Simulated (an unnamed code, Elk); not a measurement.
**How NaTaSe2 (model structure) absorbs and reflects light**

Aim: the dielectric function of NaTaSe2 (model structure), and the optical constants that follow from it. The structure is a model built here, which may or may not match a known phase. It was built so: All S replaced by Se and V replaced by Ta in the R3m structure of NaVS2. The cell is first relaxed with the unnamed code.

Main program and level: Elk 11.2.3 (patched build); DFT, PBE, all-electron APW+lo, Dirac cores, scalar-relativistic bands, independent-particle optical response without local fields.

### 1. The structure

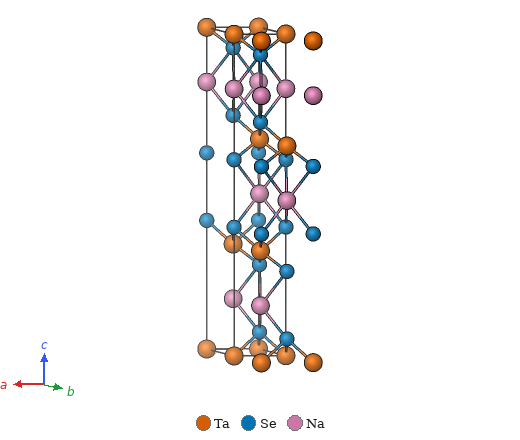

The cell as given, from a free direction (tantalum orange, selenium blue, sodium pink). 1×2×1 cells are drawn. This picture shows the conventional cell, with its axes. Bonds to atoms that aren't drawn are left out. Some periodic images of atoms are drawn too.

### 2. Relaxation

The structure was built or cut out here, so it is relaxed before any spectrum is computed.

This step: DFT, PBE, plane-wave PAW, default files, scalar-relativistic, relaxation (unnamed code).

Input file input.yaml:

```yaml
crystal:
  lattice:
    - [1.8067767474, 1.0431430415, 7.5669351]
    - [-1.8067767474, 1.0431430415, 7.5669351]
    - [0.0, -2.086286083, 7.5669351]
  atoms:
    - { symbol: Ta, position: [0.0, 0.0, 0.0] }
    - { symbol: Se, position: [0.6, 0.6, 0.6] }
    - { symbol: Se, position: [0.39, 0.39, 0.39] }
    - { symbol: Na, position: [0.17, 0.17, 0.17] }
kpoints:
  mp_grid: { grid: [7, 7, 7] }
scf:
  occupations: { method: fermi_dirac, width: 0.05 }
hamiltonian:
  xc: pbe
output:
  forces: true
  stress: true
relax:
  f_tol: 0.02
  max_steps: 50
  cell: {}
```

Started as:

```bash
> dft run input.yaml --threads 4 --pin off --max-ram 8192MiB --backend cpu --events-out ev --progress --plain --runs-dir out
```

Numbers of over 12 decimals in the logs are rounded to 6 here.

Log:

```text
basis.fft_grid_basis auto: the FFT boxes are laid along the combinations [[1, 0, -1], [0, 1, -1], [0, 0, 1]] of the cell's own vectors, 3.614, 3.614 and 7.849 Å long. The dense box has 25×25×54 points. Along the cell's own vectors, as sized, it would have 54×54×54, 4.67 times as many. Of the 6 symmetry operations that the crystal satisfies within crystal.symmetry.tolerance (time reversal apart; of a slab, those that  [...]
Engine: dft, aarch64-unknown-linux-gnu
Pseudopotentials: kind: paw
Pseudopotential: Ta, paw, valence charge 13, recommended cutoff 420 eV (normal), Ta.paw
Pseudopotential: Se, paw, valence charge 16, recommended cutoff 420 eV (normal), Se.paw
Pseudopotential: Na, paw, valence charge 9, recommended cutoff 420 eV (normal), Na.paw
Functional definition: PBE
  parameter kappa = 0.804
  parameter beta = 0.066725
  exchange = pbe_x(kappa = kappa, mu = beta*pi^2/3)
  correlation = pbe_c(beta = beta)
Crystal: 4 atoms, lattice volume = 85.570 Å³
Basis set: ecut = 420 eV, 1663 PW (Γ), FFT grids on a1−a3, a2−a3, a3, exchange–correlation on 50×50×108 points (8 copies of the dense FFT grid, shifted against one another)
Bands: 33, of which v1, the nominal top of the filled ones, is band 27 counted from 1 (26 counted from 0)
Symmetry: 6 space group operations
Space group: R3m (ITA 160), of the structure as read, at distance tolerance 4.4e-5 Å
k-points: 44 of 343 (time reversal used)
Non-local potential: Ta, projectors of the file, l = 0: 3, l = 1: 2, l = 2: 2, l = 3: 1
Non-local potential: Se, projectors of the file, l = 0: 2, l = 1: 2, l = 2: 3, l = 3: 1
Non-local potential: Na, projectors of the file, l = 0: 3, l = 1: 2, l = 2: 1
PAW form: soft (Blöchl's): semilocal exchange-correlation on the pseudo side does not see the compensation charge
PAW one-centre angular grid: Ta, 590 points (default); XC on 64 Gauss nodes
PAW one-centre angular grid: Se, 590 points (default); XC on 64 Gauss nodes
PAW one-centre angular grid: Na, 110 points (default); XC on 64 Gauss nodes
Initial density: superposition of atomic densities (neutral atoms: chi_scale 0, normalization atom), corrected by the library's trained network
Initial wavefunctions: pseudopotential atomic-orbital guess
Functional: x = pbe(κ = 0.804, μ = 0.219515), c = pbe(β = 0.066725)
SCF iter   1: F=—  HF=-22359.108695 eV  |F-HF|=—  |Δ(HF+E_count)|=         —  Δρ=3.69e-3  dr2=4.06e-2  ethr=1.77e-3  ⟨swp⟩=6.0  Hψ=5676  notcnv=0
preconditioner: auto → LDOS  [metal: Δε(μ)=0.097 eV  Ē_g=9.045 eV  σ=0.050 eV  W_gap=0.45  n_scr=30 (ndim 8)  ℏωp=17.0 eV  f_vac=0.099  D(μ)=1.39/eV (n_scr^D=4)  β→1.0]
SCF iter   2: F=—  HF=-22359.108371 eV  |F-HF|=—  |Δ(HF+E_count)|=   3.23e-4  Δρ=2.27e-3  dr2=1.57e-2  ethr=7.51e-5  ⟨swp⟩=2.3  Hψ=2364  notcnv=0  defer=8
SCF iter   3: F=—  HF=-22359.105796 eV  |F-HF|=—  |Δ(HF+E_count)|=   2.57e-3  Δρ=4.98e-4  dr2=4.54e-4  ethr=2.91e-5  ⟨swp⟩=2.0  Hψ=2008  notcnv=0  defer=8
SCF iter   4: F=—  HF=-22359.105774 eV  |F-HF|=—  |Δ(HF+E_count)|=   2.24e-5  Δρ=1.19e-4  dr2=1.46e-5  ethr=8.40e-7  ⟨swp⟩=2.0  Hψ=1825  notcnv=0  defer=8
SCF iter   5: F=—  HF=-22359.105785 eV  |F-HF|=—  |Δ(HF+E_count)|=   1.05e-5  Δρ=2.73e-5  dr2=6.00e-7  ethr=2.70e-8  ⟨swp⟩=2.0  Hψ=2558  notcnv=0  defer=8
SCF iter   6: F=-22359.105785 eV  HF=-22359.105785 eV  |F-HF|=2.50e-8  |Δ(HF+E_count)|=   1.84e-7  Δρ=8.50e-6  dr2=5.05e-8  ethr=1.85e-10  ⟨swp⟩=5.0  Hψ=5567  notcnv=0
SCF 1 converged in 6 iterations: F = -22359.105785 eV  dr2 = 5.05e-8
  greatest PAW one-centre occupation: 1.000 electrons in one spin orbital (limit 2), on the Se atom at site 2 (counted from 0), in its partial waves of l = 2
relax step   1: F+E_penalty+E_count = -22359.10578472 eV  Δ(F+E_penalty+E_count) = +0.000e0 eV  max|allowed force component| = 4.398e0 eV/Å  Δτ_max = 0.0000 Å  P = +11.380 GPa  Ω = 85.570 Å³  (6 SCF iters, dr2 threshold 1.00e-7 eV, accepted)
Crystal: 4 atoms, lattice volume = 88.882 Å³
Basis set: ecut = 420 eV, 1705 PW (Γ), FFT grids on a1−a3, a2−a3, a3, exchange–correlation on 50×50×108 points (8 copies of the dense FFT grid, shifted against one another)
Initial density: handed on by an earlier stage of this run
Initial wavefunctions: those handed on with the density
iter 1 solved again at ethr=3.67e-4 eV; its pass at ethr=3.10e-3 eV (dr2=1.98e-1 eV) is discarded
SCF iter   1: F=—  HF=-22359.950135 eV  |F-HF|=—  |Δ(HF+E_count)|=         —  Δρ=1.33e-2  dr2=1.99e-1  ethr=3.67e-4  ⟨swp⟩=1.0  Hψ=7681  notcnv=0
preconditioner: auto → LDOS  [metal: Δε(μ)=0.108 eV  Ē_g=8.606 eV  σ=0.050 eV  W_gap=0.48  n_scr=30 (ndim 8)  ℏωp=16.7 eV  f_vac=0.075  D(μ)=0.91/eV (n_scr^D=2)  β→1.0]
SCF iter   2: F=—  HF=-22359.950432 eV  |F-HF|=—  |Δ(HF+E_count)|=   2.97e-4  Δρ=8.81e-3  dr2=2.26e-1  ethr=3.67e-4  ⟨swp⟩=3.6  Hψ=3078  notcnv=0
SCF iter   3: F=—  HF=-22359.895556 eV  |F-HF|=—  |Δ(HF+E_count)|=   5.49e-2  Δρ=1.18e-3  dr2=2.69e-3  ethr=3.67e-4  ⟨swp⟩=3.0  Hψ=2269  notcnv=0
SCF iter   4: F=—  HF=-22359.895626 eV  |F-HF|=—  |Δ(HF+E_count)|=   7.02e-5  Δρ=3.93e-4  dr2=1.80e-4  ethr=4.98e-6  ⟨swp⟩=2.1  Hψ=1938  notcnv=0
SCF iter   5: F=—  HF=-22359.895645 eV  |F-HF|=—  |Δ(HF+E_count)|=   1.92e-5  Δρ=7.49e-5  dr2=3.98e-6  ethr=3.33e-7  ⟨swp⟩=2.1  Hψ=2439  notcnv=0
SCF iter   6: F=—  HF=-22359.895647 eV  |F-HF|=—  |Δ(HF+E_count)|=   1.18e-6  Δρ=2.19e-5  dr2=4.93e-7  ethr=7.41e-10  ⟨swp⟩=5.0  Hψ=6249  notcnv=0
SCF iter   7: F=-22359.895647 eV  HF=-22359.895647 eV  |F-HF|=1.69e-8  |Δ(HF+E_count)|=   1.05e-7  Δρ=7.43e-6  dr2=5.38e-8  ethr=7.41e-10  ⟨swp⟩=4.2  Hψ=4987  notcnv=0
SCF 2 converged in 7 iterations: F = -22359.895647 eV  dr2 = 5.38e-8
  greatest PAW one-centre occupation: 1.000 electrons in one spin orbital (limit 2), on the Se atom at site 1 (counted from 0), in its partial waves of l = 2
relax step   2: F+E_penalty+E_count = -22359.89564663 eV  Δ(F+E_penalty+E_count) = -7.899e-1 eV  max|allowed force component| = 6.586e-1 eV/Å  Δτ_max = 0.1949 Å  P = -0.964 GPa  Ω = 88.882 Å³  energy of the carried Pulay correction = -4.543e-4 eV  (7 SCF iters, dr2 threshold 4.00e-7 eV, accepted)
Crystal: 4 atoms, lattice volume = 87.596 Å³
Basis set: ecut = 420 eV, 1675 PW (Γ), FFT grids on a1−a3, a2−a3, a3, exchange–correlation on 50×50×108 points (8 copies of the dense FFT grid, shifted against one another)
iter 1 solved again at ethr=2.73e-5 eV; its pass at ethr=3.10e-3 eV (dr2=1.47e-2 eV) is discarded
SCF iter   1: F=—  HF=-22359.938466 eV  |F-HF|=—  |Δ(HF+E_count)|=         —  Δρ=3.60e-3  dr2=1.50e-2  ethr=2.73e-5  ⟨swp⟩=1.0  Hψ=6701  notcnv=0
preconditioner: auto → LDOS  [metal: Δε(μ)=0.062 eV  Ē_g=8.547 eV  σ=0.050 eV  W_gap=0.30  n_scr=30 (ndim 8)  ℏωp=16.8 eV  f_vac=0.069  D(μ)=0.96/eV (n_scr^D=2)  β→1.0]
SCF iter   2: F=—  HF=-22359.937885 eV  |F-HF|=—  |Δ(HF+E_count)|=   5.81e-4  Δρ=2.10e-3  dr2=1.52e-2  ethr=2.73e-5  ⟨swp⟩=2.4  Hψ=2784  notcnv=0
SCF iter   3: F=—  HF=-22359.934861 eV  |F-HF|=—  |Δ(HF+E_count)|=   3.02e-3  Δρ=2.83e-4  dr2=1.96e-4  ethr=2.73e-5  ⟨swp⟩=2.0  Hψ=2031  notcnv=0
SCF iter   4: F=—  HF=-22359.934822 eV  |F-HF|=—  |Δ(HF+E_count)|=   3.95e-5  Δρ=8.02e-5  dr2=3.61e-6  ethr=3.62e-7  ⟨swp⟩=2.0  Hψ=1804  notcnv=0
SCF iter   5: F=—  HF=-22359.934824 eV  |F-HF|=—  |Δ(HF+E_count)|=   2.16e-6  Δρ=1.82e-5  dr2=7.66e-7  ethr=7.41e-10  ⟨swp⟩=5.0  Hψ=5450  notcnv=0
SCF iter   6: F=-22359.934824 eV  HF=-22359.934824 eV  |F-HF|=1.29e-8  |Δ(HF+E_count)|=   4.17e-8  Δρ=3.75e-6  dr2=2.02e-8  ethr=7.41e-10  ⟨swp⟩=4.0  Hψ=4844  notcnv=0
SCF 3 converged in 6 iterations: F = -22359.934824 eV  dr2 = 2.02e-8
relax step   3: F+E_penalty+E_count = -22359.93482382 eV  Δ(F+E_penalty+E_count) = -3.918e-2 eV  max|allowed force component| = 3.256e-1 eV/Å  Δτ_max = 0.0463 Å  P = -1.164 GPa  Ω = 87.596 Å³  energy of the carried Pulay correction = -2.800e-4 eV  (6 SCF iters, dr2 threshold 4.00e-7 eV, accepted)
[...]
relax step   4: F+E_penalty+E_count = -22359.96727845 eV  Δ(F+E_penalty+E_count) = -3.245e-2 eV  max|allowed force component| = 1.453e-1 eV/Å  Δτ_max = 0.0926 Å  P = -0.030 GPa  Ω = 84.036 Å³  energy of the carried Pulay correction = +2.164e-4 eV  (6 SCF iters, dr2 threshold 4.00e-7 eV, accepted)
[...]
relax step   5: F+E_penalty+E_count = -22359.97016873 eV  Δ(F+E_penalty+E_count) = -2.890e-3 eV  max|allowed force component| = 2.270e-2 eV/Å  Δτ_max = 0.0227 Å  P = +0.003 GPa  Ω = 84.646 Å³  energy of the carried Pulay correction = +1.298e-4 eV  (5 SCF iters, dr2 threshold 4.00e-7 eV, accepted)
[...]
relax step   6: F+E_penalty+E_count = -22359.97025798 eV  Δ(F+E_penalty+E_count) = -8.925e-5 eV  max|allowed force component| = 2.160e-3 eV/Å  Δτ_max = 0.0045 Å  P = -0.010 GPa  Ω = 84.601 Å³  energy of the carried Pulay correction = +1.363e-4 eV  (5 SCF iters, dr2 threshold 3.22e-8 eV, accepted)
Basis set: ecut = 420 eV, 1621 PW (Γ), FFT grids on a1−a3, a2−a3, a3, exchange–correlation on 48×48×108 points (8 copies of the dense FFT grid, shifted against one another)
Initial wavefunctions: pseudopotential atomic-orbital guess (no wavefunctions were taken with the density)
iter 1 solved again at ethr=3.55e-8 eV; its pass at ethr=3.10e-3 eV (dr2=1.92e-5 eV) is discarded
SCF iter   1: F=—  HF=-22359.969329 eV  |F-HF|=—  |Δ(HF+E_count)|=         —  Δρ=2.48e-4  dr2=1.51e-6  ethr=3.55e-8  ⟨swp⟩=3.1  Hψ=9606  notcnv=0
preconditioner: auto → LDOS  [metal: Δε(μ)=0.049 eV  Ē_g=8.653 eV  σ=0.050 eV  W_gap=0.24  n_scr=30 (ndim 8)  ℏωp=17.1 eV  f_vac=0.060  D(μ)=1.08/eV (n_scr^D=2)  β→1.0]
SCF iter   2: F=—  HF=-22359.970157 eV  |F-HF|=—  |Δ(HF+E_count)|=   8.28e-4  Δρ=1.22e-5  dr2=9.09e-7  ethr=2.81e-9  ⟨swp⟩=2.0  Hψ=1998  notcnv=0
SCF iter   3: F=—  HF=-22359.970156 eV  |F-HF|=—  |Δ(HF+E_count)|=   6.47e-7  Δρ=8.18e-6  dr2=6.11e-8  ethr=1.68e-9  ⟨swp⟩=2.0  Hψ=1745  notcnv=0
SCF iter   4: F=—  HF=-22359.970156 eV  |F-HF|=—  |Δ(HF+E_count)|=   4.91e-7  Δρ=1.99e-6  dr2=9.49e-9  ethr=1.13e-10  ⟨swp⟩=2.3  Hψ=2543  notcnv=0
SCF iter   5: F=—  HF=-22359.970156 eV  |F-HF|=—  |Δ(HF+E_count)|=   1.23e-8  Δρ=6.50e-7  dr2=1.30e-9  ethr=1.76e-11  ⟨swp⟩=2.0  Hψ=1739  notcnv=0
SCF iter   6: F=—  HF=-22359.970156 eV  |F-HF|=—  |Δ(HF+E_count)|=  8.37e-10  Δρ=1.27e-7  dr2=7.60e-11  ethr=2.41e-12  ⟨swp⟩=2.0  Hψ=1768  notcnv=0
SCF iter   7: F=-22359.970156 eV  HF=-22359.970156 eV  |F-HF|=7.28e-12  |Δ(HF+E_count)|=  2.55e-11  Δρ=2.67e-8  dr2=8.15e-13  ethr=1.00e-12  ⟨swp⟩=4.0  Hψ=4705  notcnv=0
SCF 7 converged in 7 iterations: F = -22359.970156 eV  dr2 = 8.15e-13
relax step   7: F+E_penalty+E_count = -22359.97015637 eV  Δ(F+E_penalty+E_count) = +1.016e-4 eV  max|allowed force component| = 2.169e-3 eV/Å  Δτ_max = 0.0000 Å  P = -0.014 GPa  Ω = 84.601 Å³  stress off target by 1.45e-2 GPa  SCF on the basis re-selected at this cell (its energy is not comparable with the rows above)  (7 SCF iters)
basis re-selected at this cell: Δ(F+E_penalty+E_count) = +1.016e-4 eV, ΔP = -0.004 GPa vs the last step (what re-selecting the basis moved, of the pressure what is left beyond the Pulay correction that the steps carried, after the strain that the cell walked since its last selection, with what the two solves' SCF thresholds leave and, on support functions, any second-order correction that the steps lacked; it is no measure of the basis error at this ecutwfc). The dense FFT grid was sized anew with the basis: this SCF ran on 24×24×54 points, the steps before it on 25×25×54, so part of this shift can come from that change (see relax.cell in the input reference). [rest of the remark cut]
SCF converged after 7 iterations
Free energy (F): -22359.970156 eV
Harris-Foulkes:  -22359.970156 eV  (|F-HF|=7.28e-12)
Internal energy: -22359.961040 eV  (E = F + TS)
E sigma→0 (E₀):  -22359.965598 eV
Entropy (-TS):   -0.009117 eV (-2.279 meV/atom)
Fermi energy:    11.159992 eV
--- Per-component energies (eV) ---
  E_band       = -1083.330516
  E_kinetic    = 726.265091
  E_local      = -6970.134725  (includes V_loc(G=0)·N_el)
  E_nonlocal   = -1062.578880
  E_hartree    = 3195.120107
  E_xc         = -467.379942
  E_vxc        = -452.661123  (∫ρ·V_xc dr)
  E_paw        = -12482.140522  (= ΣΔE_a)
  E_vpaw       = 285.539925  (= ΣTr[D̂ρ^β])
  E_aug_tail   = -0.001073  (compensation charges beyond the density's cutoff)
  E_ewald      = -5299.111097
  E_smearing   = -0.009117  (= −TS)
  E_closure    = 0.000000  (closes the sum)
  Σ components = -22359.970156   (vs F -22359.970156, Δ=0.00e0)
--- Forces (eV/Å), atoms counted from 1 ---
  atom   1  Ta    -0.00000000     0.00000000     0.00002956
  atom   2  Se     0.00000000    -0.00000000    -0.00021272
  atom   3  Se    -0.00000000     0.00000000    -0.00198609
  atom   4  Na    -0.00000000     0.00000000     0.00216941
  max |Σ_I F_I| component: 1.59e-7 eV/Å
--- Stress (GPa, compression-positive) ---
       -0.014455       0.000000      -0.000000
        0.000000      -0.014455       0.000000
       -0.000000       0.000000      -0.012372
  P = ⅓ Tr σ = -0.0138 GPa (-0.138 kbar)
--- Relaxed structure (6 steps of the walk, 6 accepted, 1 SCFs on fresh bases) ---
  F+E_penalty+E_count = -22359.97015637 eV   max|allowed force component| = 2.169e-3 eV/Å   (the final SCF, on the basis selected at the relaxed cell)
  cell:  # Å, volume = 84.6005 Å³
    - [1.785363, 1.030780, 7.661771]
    - [-1.785363, 1.030780, 7.661771]
    - [0, -2.061560, 7.661771]
  atoms:
    - { symbol: Ta, position: [-0.0015117, -0.0015117, -0.0015117] }
    - { symbol: Se, position: [0.593135, 0.593135, 0.593135] }
    - { symbol: Se, position: [0.403715, 0.403715, 0.403715] }
    - { symbol: Na, position: [0.164662, 0.164662, 0.164662] }
```

Run time: 15 s. Hardware: 4 threads of Arm Neoverse V2, shared host; peak memory 0.44 GiB; 56 s of CPU time.

The steps of the relaxation:

| step | energy less that of the first step (eV) | largest force component (eV/Å) | pressure (GPa) | volume (Å³) |
| --- | --- | --- | --- | --- |
| 1 | 0.0000 | 4.3976 | 11.38 | 85.57 |
| 2 | -0.7899 | 0.6586 | -0.96 | 88.88 |
| 3 | -0.8290 | 0.3256 | -1.16 | 87.60 |
| 4 | -0.8615 | 0.1453 | -0.03 | 84.04 |
| 5 | -0.8644 | 0.0227 | 0.00 | 84.65 |
| 6 | -0.8645 | 0.0022 | -0.01 | 84.60 |
| 7* | -0.8644 | 0.0022 | -0.01 | 84.60 |

Relaxation steps marked * repeat the geometry before them on a plane-wave basis chosen anew for their cell, so energy and pressure can jump there.

Forces are held to the 6 operations that the run works with; a distortion that breaks them can't arise in this run.

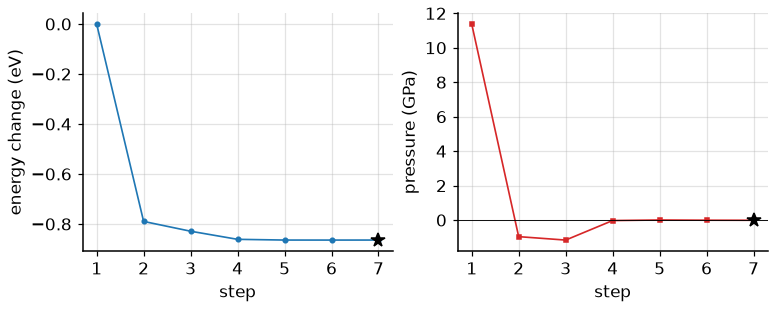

Energy and pressure along the relaxation. Stars mark steps on a basis chosen anew.

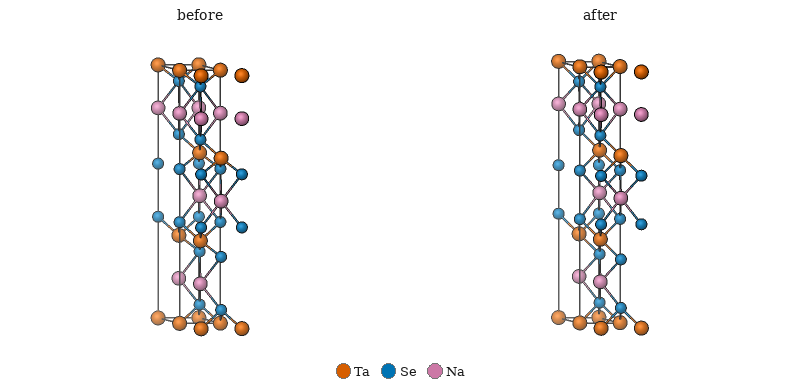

The structure before and after the relaxation, drawn at the same scale. Bonds to atoms that aren't drawn are left out.

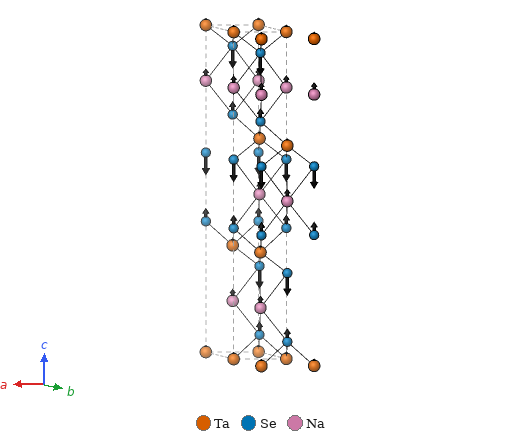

Displacements in the relaxation, exaggerated, measured against the changing cell; the longest in the cell stands for 0.32 Å. Bonds to atoms that aren't drawn are left out. 1×2×1 conventional cells are drawn. Some periodic images of atoms are drawn too.

| conventional cell, symmetrised | before | after | change |
| --- | --- | --- | --- |
| a (Å) | 3.614 | 3.571 | -1.2 % |
| b (Å) | 3.614 | 3.571 | -1.2 % |
| c (Å) | 22.701 | 22.985 | +1.3 % |
| volume (Å³/atom) | 21.39 | 21.15 | -1.1 % |

The atoms that moved most (Å, as changes of fractional coordinates times the final cell):

| atom | dx | dy | dz | length |
| --- | --- | --- | --- | --- |
| Se3 | 0.000 | 0.000 | 0.315 | 0.315 |
| Se2 | 0.000 | 0.000 | -0.158 | 0.158 |
| Na4 | 0.000 | 0.000 | -0.123 | 0.123 |
| Ta1 | 0.000 | 0.000 | -0.035 | 0.035 |

Final coordinates:

```xyz
4
Lattice="1.7854 1.0308 7.6618 -1.7854 1.0308 7.6618 0.0000 -2.0616 7.6618" Properties=species:S:1:pos:R:3 pbc="T T T"
Ta    0.0000    0.0000   -0.0347
Se    0.0000    0.0000   13.6334
Se    0.0000    0.0000    9.2795
Na    0.0000    0.0000    3.7848
```

The relaxation ends with a largest force component of 0.0022 eV/Å and a pressure of -0.01 GPa.

[end of part 1 of 2]

[Machine, clock and banner lines and Python warnings are left out of the logs.]

[Logs are printed without paths, hosts, clocks, repeated set-up lines and the standing remarks that a program may print on its own settings, such as how far it seeks lower states.]

[Hosts, paths, dates, database ids (printed as entryN), source tags and the programs' standing remarks are cut or masked in the printed files.]
